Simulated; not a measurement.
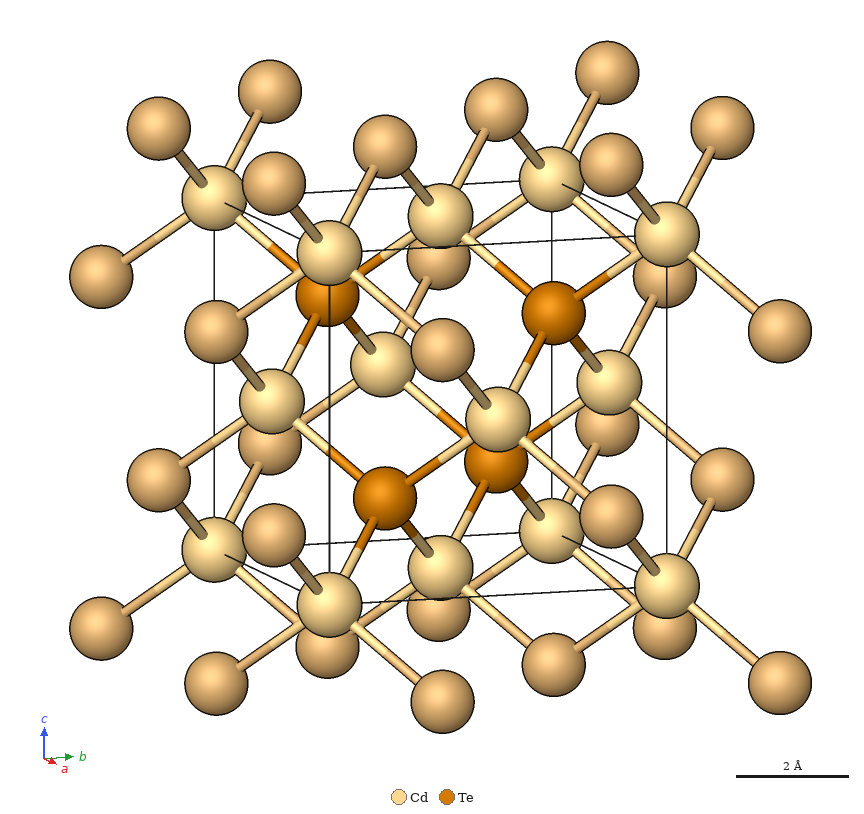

This ball-and-stick model is shown slightly off an axis. Lines trace the edges of the conventional unit cell. Bonds that leave the box are completed with the atoms at their other ends, in fainter colours.

Describe the arrangement of the atoms.

The stoichiometry is CdTe. Space group: F-43m (No. 216). Lattice: face-centred cubic. Prototype: zinc blende (sphalerite type). It has 8 atoms to the cell (4 Cd, 4 Te). Each Cd has four Te in a tetrahedral arrangement at about 2.8 Å. The Te atoms are each bonded to four Cd in a tetrahedral arrangement at about 2.8 Å. The bonds build a three-dimensional framework.

Source of the structure: a structure as deposited in the Crystallography Open Database. Earlier steps of the study may have refined or changed the cell and positions. It was run through an electronic-structure code as a DFT input.

At this level of theory the cell isn't at rest (compressed, at 4 GPa), so its distances can differ from those at equilibrium, the more so the softer the solid.

Time and hardware: the PBE single point behind this (16 atoms in its input) needed 4.6 s of wall time on 4 threads (processor not recorded). Command: `dft run input.yaml --threads 4 --pin off --max-ram 5120MiB --backend cpu --events-out ev --progress --plain --runs-dir out`. The program was a development build.
